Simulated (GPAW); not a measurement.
**Be2C: what the settings do to the optical spectrum**

Settings are changed, step by step, from a base run on Be2C. The cell comes from an older database entry, whose edges can differ from later determinations, mostly by under a per cent.

Main program and level: GPAW 26.7.0; DFT, PBE, plane-wave PAW (GPAW data sets), scalar-relativistic, RPA, optical limit.

The database entry behind the starting cell differs from later determinations by our own check (0.1 to 0.3 % short, probably kX units), so it need not match the best structure at ambient conditions.

### Step 1. The starting structure

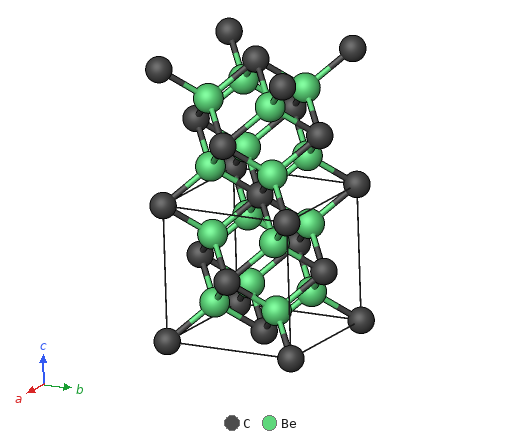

The cell as given, slightly off an axis (carbon dark grey, beryllium green). 1×1×2 cells are drawn. This picture shows the conventional cell, with its axes. Some periodic images of atoms are drawn too.

### Step 2. Ground state

First the ground state: is it a metal or has it a gap?

This step: DFT, PBE, plane-wave PAW (GPAW data sets), scalar-relativistic, ground state (GPAW 26.7.0).

The input, gs.py:

```python
from ase import Atoms
from ase.dft.bandgap import bandgap
from gpaw import GPAW, PW, FermiDirac

atoms = Atoms(['C', 'Be', 'Be'],
              cell=[[0.000000000000, 2.165000000000, 2.165000000000],
                    [2.165000000000, 0.000000000000, 2.165000000000],
                    [2.165000000000, 2.165000000000, 0.000000000000]],
              scaled_positions=[[0.000000000000, 0.000000000000, 0.000000000000],
                                [0.750000000000, 0.750000000000, 0.750000000000],
                                [0.250000000000, 0.250000000000, 0.250000000000]],
              pbc=[True, True, True])
atoms.calc = GPAW(mode=PW(500), xc='PBE', kpts={'size': (9, 9, 9), 'gamma': True},
                  occupations=FermiDirac(0.05), maxiter=150, txt='gs.txt')
print('energy (eV)', atoms.get_potential_energy())
print('Fermi level (eV)', atoms.calc.get_fermi_level())
print('valence electrons', atoms.calc.get_number_of_electrons())
print('gap (eV)', bandgap(atoms.calc, output=None)[0])
print('direct gap (eV)', bandgap(atoms.calc, direct=True, output=None)[0])
atoms.calc.write('gs.gpw')
```

Started as:

```
$ OMP_NUM_THREADS=1 python gs.py
```

Numbers of over 12 decimals in the logs are rounded to 6 here.

Output:

```text
__  _  _
 | _ |_)|_||  |
 |__||  | ||/\| - 26.7.0

Versions:
  Python: 3.12.14
  ASE:    3.29.0
  Numpy:  2.5.5
  Scipy:  1.18.1
  Libxc:  7.0.0

Input parameters:
  mode=PW(ecut=500.0),
  kpts=MonkhorstPack(size=(9, 9, 9), gamma=True),
  maxiter=150,
  occupations=Occupations(name='fermi-dirac', width=0.05, fixmagmom=False),
  xc=XC(name='PBE')

Diagonalizing LCAO Hamiltonian
Converting LCAO to pw mode

[...]
|          7 |        15.478 |     0.000 |
|          8 |        21.954 |     0.000 |

Gap: 1.305 eV
Transition (v -> c):
  (s=0, k=0, n=3, [0.00, 0.00, 0.00]) -> (s=0, k=30, n=4, [0.44, 0.44, 0.00])
Direct/indirect transitions are different
Direct gap: 4.109 eV
Transition at: (s=0, k=0, n=3, [0.00, 0.00, 0.00])

--- standard output ---
energy (eV) -17.243101
Fermi level (eV) 9.397582
valence electrons 8.0
gap (eV) 1.304734
direct gap (eV) 4.109404
[key lines of the parts left out:]
Converged in 8 steps
Free energy:     -17.243101
dipole moment: (-8.564413, -8.564413, -8.564413)  # |e|*Ang
```

Wall time 3.4 s (1 thread of Arm Neoverse V2, shared host); peak memory 0.12 GiB.

This step gave:

- energy: -17.24 eV
- Fermi energy: 9.398 eV
- gap on the k-mesh: 1.305 eV
- direct gap on the mesh: 4.109 eV
- electrons: 8

There is a gap, 1.30 eV on this mesh (points off the mesh can give less), so no carriers' term is needed.

### Step 3. Bands for the response

The response needs many more empty bands than the density does.

This step: DFT, PBE, plane-wave PAW (GPAW data sets), scalar-relativistic, bands at fixed density (GPAW 26.7.0).

The input, nscf.py:

```python
from ase.dft.bandgap import bandgap
from gpaw import GPAW, FermiDirac

calc = GPAW('gs.gpw').fixed_density(kpts={'size': (17, 17, 17), 'gamma': True}, nbands=28, convergence={'bands': 22},
                                    occupations=FermiDirac(0.001), txt='nscf.txt')
print('gap (eV)', bandgap(calc, output=None)[0])
print('direct gap (eV)', bandgap(calc, direct=True, output=None)[0])
print('top band over the Fermi level (eV)', min(calc.get_eigenvalues(kpt=k)[21] for k in range(len(calc.get_ibz_k_points()))) - calc.get_fermi_level())
calc.write('full.gpw', mode='all')
```

Started as:

```
$ OMP_NUM_THREADS=1 python nscf.py
```

Output:

```text
Diagonalizing LCAO Hamiltonian
Converting LCAO to pw mode
convergence criteria:
- Maximum integral of absolute [eigenst]ate change: 4e-08 eV^2 / valence electron
maximum number of iterations: 150

SCF iterations
|iter     |      energy | eigst |  dens |
|iter:   1||             | +3.04 |       |
|iter:   2||             | +1.39 |       |
|iter:   3||             | -0.75 |       |
|iter:   4||             | -2.26 |       |
|iter:   5||             | -3.86 |       |
|iter:   6||             | -5.10 |       |
|iter:   7||             | -6.54 |       |
|iter:   8||             | -7.41c|       |
SCF steps: 8
  __  _  _
 | _ |_)|_||  |
 |__||  | ||/\| - 26.7.0

Versions:
  Python: 3.12.14
  ASE:    3.29.0
  Numpy:  2.5.5
  Scipy:  1.18.1
  Libxc:  7.0.0

Input parameters:
  mode=PW(ecut=500.0),
  convergence={'bands': 22},
  gpts=array([16, 16, 16]),
  kpts=MonkhorstPack(size=(17, 17, 17), gamma=True),
  maxiter=150,
  nbands=28,
  occupations=Occupations(name='fermi-dirac', width=0.001, fixmagmom=False),
  parallel={},
  xc=XC(name='PBE')

--- standard output ---
gap (eV) 1.201556
direct gap (eV) 4.109404
top band over the Fermi level (eV) 36.977075
```

Elapsed: 27 s, on 1 thread; peak memory 0.18 GiB.

Read-outs, printed or worked out from the files:

```
gap on the k-mesh : 1.202 eV
```

### Step 4. Dielectric function, RPA

Local fields let the induced charge screen the field inside the cell, which as a rule lowers ε, most along directions where the density is uneven.

This step: DFT, PBE, plane-wave PAW (GPAW data sets), scalar-relativistic, RPA, optical limit (GPAW 26.7.0).

The input, df.py:

```python
from gpaw.response.df import DielectricFunction

df = DielectricFunction('full.gpw', frequencies={'type': 'nonlinear', 'domega0': 0.03, 'omega2': 8},
                        ecut=50,
                        eta=0.15,
                        nbands=22,
                        txt='df.txt')
for direction in ['x']:
    df.get_dielectric_function(xc='RPA', direction=direction, filename=f'df_{direction}.csv')
```

Started as:

```
$ OMP_NUM_THREADS=1 python df.py
```

Output:

```text
Using integrator: PointIntegrator
NonLinearFrequencyDescriptor(from 0.000 to 63.145 eV, 494 points)
Nonperiodic BCs:  [False False False]
Using integrator: PointIntegrator
NonLinearFrequencyDescriptor(from 0.000 to 63.145 eV, 494 points)
Nonperiodic BCs:  [False False False]

Calculating chi0 body with:
    Ground state adapter containing:
    Number of spins: 1
    Number of kpoints: 4913
    Number of irreducible kpoints: 165
    Number of completely occupied states: 4
    Number of partially occupied states: 4

    Linear response parametrization:
    q_c: [0.0, 0.0, 0.0]
[...]
Calculating chi0 optical extensions with:
    Ground state adapter containing:
    Number of spins: 1
    Number of kpoints: 4913
    Number of irreducible kpoints: 165
    Number of completely occupied states: 4
    Number of partially occupied states: 4

    Linear response parametrization:
    Number of frequency points: 494
    Planewave cutoff: 50.0
    Number of bands: 22
    Number of planewaves: 15
    Broadening (eta): 0.15
Integrating chi0 head and wings.

Symmetries of q_c:
    Direct symmetries (Uq -> q): 48
    Indirect symmetries (TUq -> q): 0
In total 48 allowed symmetries.

165 groups of equivalent kpoints. 96.641563% reduction.

Integral kind: spectral function wings
```

Elapsed: 4.3 s, on 1 thread; peak memory 0.18 GiB.

Read-outs, printed or worked out from the files:

* electronic dielectric constant ε∞, mean over x, y and z (by symmetry where fewer were run): 6.646
* main peak of Im epsilon, first axis: 7.412 eV

The Im ε, E ∥ x has structure finer than the step of the table below, so its rows give means over 1 eV, whole bins alone (the curve runs from 0 to 14.0 eV). Peaks (eV: height): 7.4: 22.2.

Values under the direct gap are tails of Lorentzian lines. Table of Im ε, E ∥ x by photon energy; means over each step:

| photon energy (eV) | Im ε, E ∥ x |
| --- | --- |
| 1 | 0.0315 |
| 2 | 0.0734 |
| 3 | 0.154 |
| 4 | 0.761 |
| 5 | 2.51 |
| 6 | 5.28 |
| 7 | 15.9 |
| 8 | 15.6 |
| 9 | 9.24 |
| 10 | 5.71 |
| 11 | 4.56 |
| 12 | 3.08 |
| 13 | 2.21 |

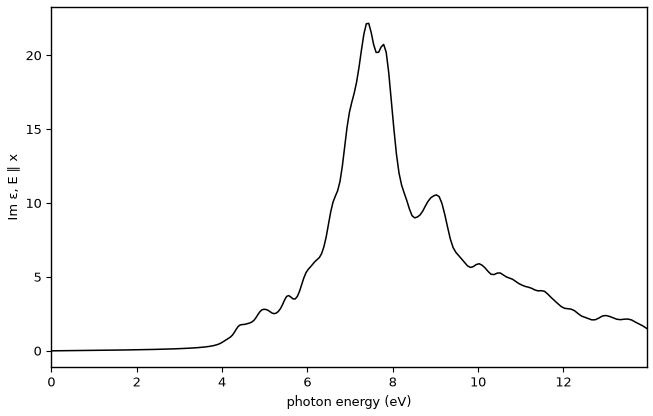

Im ε, E ∥ x, plotted against photon energy.

### Step 5. Scissors of 0.4 eV

A scissors shift moves all empty bands up rigidly, as a cheap stand-in for the quasiparticle correction.

df.py: that of step 4 with these lines changed.

```diff
@@ -6,2 +6,3 @@
                         nbands=22,
+                        eshift=0.4,
                         txt='df.txt')
```

Started as:

```
$ OMP_NUM_THREADS=1 python df.py
```

Output:

```text
Using integrator: PointIntegrator
NonLinearFrequencyDescriptor(from 0.000 to 63.145 eV, 494 points)
Nonperiodic BCs:  [False False False]
Using integrator: PointIntegrator
NonLinearFrequencyDescriptor(from 0.000 to 63.145 eV, 494 points)
Nonperiodic BCs:  [False False False]

Calculating chi0 body with:
    Ground state adapter containing:
    Number of spins: 1
    Number of kpoints: 4913
    Number of irreducible kpoints: 165
    Number of completely occupied states: 4
    Number of partially occupied states: 4

    Linear response parametrization:
    q_c: [0.0, 0.0, 0.0]
[...]
Calculating chi0 optical extensions with:
    Ground state adapter containing:
    Number of spins: 1
    Number of kpoints: 4913
    Number of irreducible kpoints: 165
    Number of completely occupied states: 4
    Number of partially occupied states: 4

    Linear response parametrization:
    Number of frequency points: 494
    Planewave cutoff: 50.0
    Number of bands: 22
    Number of planewaves: 15
    Broadening (eta): 0.15
Integrating chi0 head and wings.

Symmetries of q_c:
    Direct symmetries (Uq -> q): 48
    Indirect symmetries (TUq -> q): 0
In total 48 allowed symmetries.

165 groups of equivalent kpoints. 96.641563% reduction.

Integral kind: spectral function wings
```

The job ended after 4.2 s (1 thread; peak memory 0.18 GiB).

Numbers from this step:

| Quantity | Value |
| --- | --- |
| electronic dielectric constant ε∞, mean over x, y and z (by symmetry where fewer were run) | 6.378 |
| main peak of Im epsilon, first axis | 7.812 eV |

The Im ε has structure finer than the step of the table below, so its rows give means over 1 eV, whole bins alone (the curve runs from 0 to 14.0 eV). Peaks (eV: height): base run 7.4: 22.2; scissors of 0.4 eV 7.8: 22.2.

The runs together. The Im ε by photon energy; means over each step:

```csv
photon energy (eV),base run,scissors of 0.4 eV
1,0.0315,0.0264
2,0.0734,0.0601
3,0.154,0.117
4,0.761,0.320
5,2.51,1.91
6,5.28,3.73
7,15.9,10.4
8,15.6,19.5
9,9.24,10.2
10,5.71,6.90
11,4.56,5.04
12,3.08,3.73
13,2.21,2.39
```

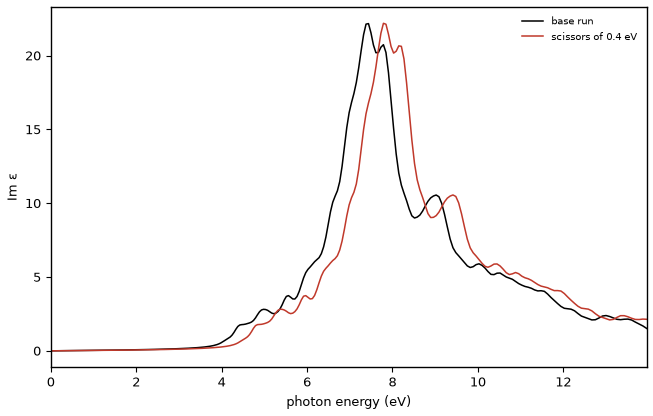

Im ε, plotted against photon energy.

ε∞ goes from 6.65 to 6.38 and the main peak goes from 7.41 to 7.81 eV, at about the same cost with the bands' step included (this step alone took 4.2 s, against 4.3 s).

### Step 6. Scissors of 0.8 eV

The gap is opened by hand; the transitions move up and the static response falls.

df.py: that of step 5 with these lines changed.

```diff
@@ -6,3 +6,3 @@
                         nbands=22,
-                        eshift=0.4,
+                        eshift=0.8,
                         txt='df.txt')
```

Started as:

```
$ OMP_NUM_THREADS=1 python df.py
```

Output:

```text
Using integrator: PointIntegrator
NonLinearFrequencyDescriptor(from 0.000 to 63.145 eV, 494 points)
Nonperiodic BCs:  [False False False]
Using integrator: PointIntegrator
NonLinearFrequencyDescriptor(from 0.000 to 63.145 eV, 494 points)
Nonperiodic BCs:  [False False False]

Calculating chi0 body with:
    Ground state adapter containing:
    Number of spins: 1
    Number of kpoints: 4913
    Number of irreducible kpoints: 165
    Number of completely occupied states: 4
    Number of partially occupied states: 4

    Linear response parametrization:
    q_c: [0.0, 0.0, 0.0]
[...]
Calculating chi0 optical extensions with:
    Ground state adapter containing:
    Number of spins: 1
    Number of kpoints: 4913
    Number of irreducible kpoints: 165
    Number of completely occupied states: 4
    Number of partially occupied states: 4

    Linear response parametrization:
    Number of frequency points: 494
    Planewave cutoff: 50.0
    Number of bands: 22
    Number of planewaves: 15
    Broadening (eta): 0.15
Integrating chi0 head and wings.

Symmetries of q_c:
    Direct symmetries (Uq -> q): 48
    Indirect symmetries (TUq -> q): 0
In total 48 allowed symmetries.

165 groups of equivalent kpoints. 96.641563% reduction.

Integral kind: spectral function wings
```

Run time: 4.3 s. Hardware: 1 thread; peak memory 0.18 GiB.

Read-outs, printed or worked out from the files:

| Item | Value |
| --- | --- |
| electronic dielectric constant ε∞, mean over x, y and z (by symmetry where fewer were run) | 6.137 |
| main peak of Im epsilon, first axis | 8.211 eV |

The Im ε has structure finer than the step of the table below, so its rows give means over 1 eV, whole bins alone (the curve runs from 0 to 14.0 eV). Peaks (eV: height): base run 7.4: 22.2; scissors of 0.8 eV 8.2: 22.3.

The runs together. Table of Im ε by photon energy; means over each step:

| photon energy (eV) | base run | scissors of 0.8 eV |
| --- | --- | --- |
| 1 | 0.0315 | 0.0224 |
| 2 | 0.0734 | 0.0501 |
| 3 | 0.154 | 0.0932 |
| 4 | 0.761 | 0.192 |
| 5 | 2.51 | 1.09 |
| 6 | 5.28 | 2.88 |
| 7 | 15.9 | 6.55 |
| 8 | 15.6 | 18.0 |
| 9 | 9.24 | 13.3 |
| 10 | 5.71 | 8.69 |
| 11 | 4.56 | 5.50 |
| 12 | 3.08 | 4.34 |
| 13 | 2.21 | 2.75 |

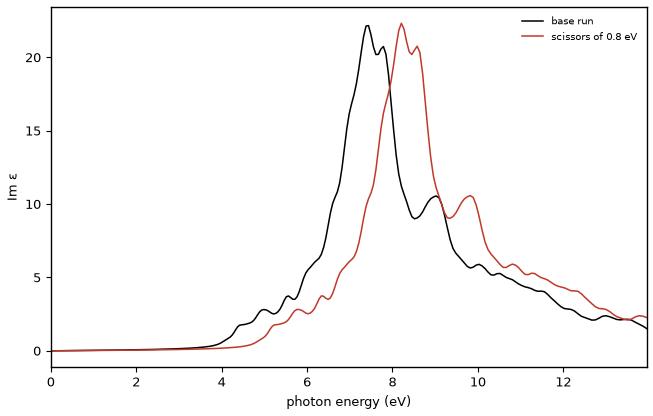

Im ε against photon energy.

ε∞ goes from 6.65 to 6.14 and the main peak goes from 7.41 to 8.21 eV, at about the same cost with the bands' step included (this step alone took 4.3 s, against 4.3 s).

### Step 7. Scissors of 1.2 eV

df.py: that of step 6 with these lines changed.

```diff
@@ -6,3 +6,3 @@
                         nbands=22,
-                        eshift=0.8,
+                        eshift=1.2,
                         txt='df.txt')
```

Started as:

```
$ OMP_NUM_THREADS=1 python df.py
```

Output:

```text
Using integrator: PointIntegrator
NonLinearFrequencyDescriptor(from 0.000 to 63.145 eV, 494 points)
Nonperiodic BCs:  [False False False]
Using integrator: PointIntegrator
NonLinearFrequencyDescriptor(from 0.000 to 63.145 eV, 494 points)
Nonperiodic BCs:  [False False False]

Calculating chi0 body with:
    Ground state adapter containing:
    Number of spins: 1
    Number of kpoints: 4913
    Number of irreducible kpoints: 165
    Number of completely occupied states: 4
    Number of partially occupied states: 4

    Linear response parametrization:
    q_c: [0.0, 0.0, 0.0]
[...]
Calculating chi0 optical extensions with:
    Ground state adapter containing:
    Number of spins: 1
    Number of kpoints: 4913
    Number of irreducible kpoints: 165
    Number of completely occupied states: 4
    Number of partially occupied states: 4

    Linear response parametrization:
    Number of frequency points: 494
    Planewave cutoff: 50.0
    Number of bands: 22
    Number of planewaves: 15
    Broadening (eta): 0.15
Integrating chi0 head and wings.

Symmetries of q_c:
    Direct symmetries (Uq -> q): 48
    Indirect symmetries (TUq -> q): 0
In total 48 allowed symmetries.

165 groups of equivalent kpoints. 96.641563% reduction.

Integral kind: spectral function wings
```

It took 4.3 s on 1 thread; peak memory 0.18 GiB.

This step gave:

| Property | Result |
| --- | --- |
| electronic dielectric constant ε∞, mean over x, y and z (by symmetry where fewer were run) | 5.915 |
| main peak of Im epsilon, first axis | 8.615 eV |

The Im ε has structure finer than the step of the table below, so its rows give means over 1 eV, whole bins alone (the curve runs from 0 to 14.0 eV). Peaks (eV: height): base run 7.4: 22.2; scissors of 1.2 eV 8.6: 22.2.

The runs together. Im ε against photon energy; means over each step:

| photon energy (eV) | base run | scissors of 1.2 eV |
| --- | --- | --- |
| 1 | 0.0315 | 0.0193 |
| 2 | 0.0734 | 0.0424 |
| 3 | 0.154 | 0.0764 |
| 4 | 0.761 | 0.141 |
| 5 | 2.51 | 0.486 |
| 6 | 5.28 | 2.24 |
| 7 | 15.9 | 4.44 |
| 8 | 15.6 | 13.0 |
| 9 | 9.24 | 18.0 |
| 10 | 5.71 | 9.75 |
| 11 | 4.56 | 6.14 |
| 12 | 3.08 | 4.82 |
| 13 | 2.21 | 3.44 |

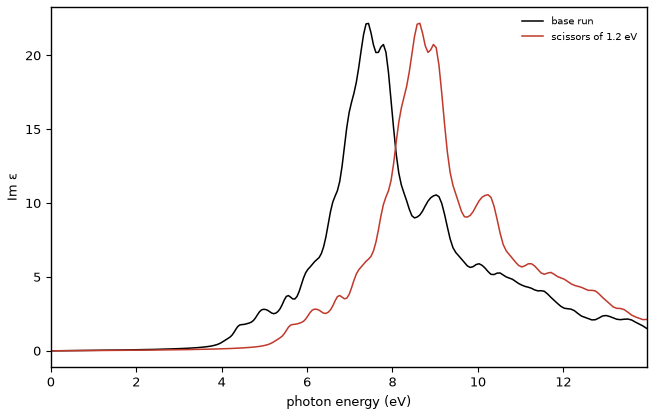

Im ε against photon energy.

ε∞ goes from 6.65 to 5.92 and the main peak goes from 7.41 to 8.61 eV, at about the same cost with the bands' step included (this step alone took 4.3 s, against 4.3 s).

### Step 8. Scissors of 1.6 eV

df.py: that of step 7 with these lines changed.

```diff
@@ -6,3 +6,3 @@
                         nbands=22,
-                        eshift=1.2,
+                        eshift=1.6,
                         txt='df.txt')
```

Started as:

```
$ OMP_NUM_THREADS=1 python df.py
```

Output:

```text
Using integrator: PointIntegrator
NonLinearFrequencyDescriptor(from 0.000 to 63.145 eV, 494 points)
Nonperiodic BCs:  [False False False]
Using integrator: PointIntegrator
NonLinearFrequencyDescriptor(from 0.000 to 63.145 eV, 494 points)
Nonperiodic BCs:  [False False False]

Calculating chi0 body with:
    Ground state adapter containing:
    Number of spins: 1
    Number of kpoints: 4913
    Number of irreducible kpoints: 165
    Number of completely occupied states: 4
    Number of partially occupied states: 4

    Linear response parametrization:
    q_c: [0.0, 0.0, 0.0]
[...]
Calculating chi0 optical extensions with:
    Ground state adapter containing:
    Number of spins: 1
    Number of kpoints: 4913
    Number of irreducible kpoints: 165
    Number of completely occupied states: 4
    Number of partially occupied states: 4

    Linear response parametrization:
    Number of frequency points: 494
    Planewave cutoff: 50.0
    Number of bands: 22
    Number of planewaves: 15
    Broadening (eta): 0.15
Integrating chi0 head and wings.

Symmetries of q_c:
    Direct symmetries (Uq -> q): 48
    Indirect symmetries (TUq -> q): 0
In total 48 allowed symmetries.

165 groups of equivalent kpoints. 96.641563% reduction.

Integral kind: spectral function wings
```

The job ended after 4.3 s (1 thread; peak memory 0.18 GiB).

Read-outs, printed or worked out from the files:

| Item | Value |
| --- | --- |
| electronic dielectric constant ε∞, mean over x, y and z (by symmetry where fewer were run) | 5.715 |
| main peak of Im epsilon, first axis | 9.014 eV |

(Part 1 of 2 ends here.)

[Machine, clock and banner lines and Python warnings are left out of the logs.]

[Logs are printed without paths, hosts, clocks, repeated set-up lines and the standing remarks that a program may print on its own settings, such as how far it seeks lower states.]

[Hosts, paths, dates, database ids (printed as entryN), source tags and the programs' standing remarks are cut or masked in the printed files.]
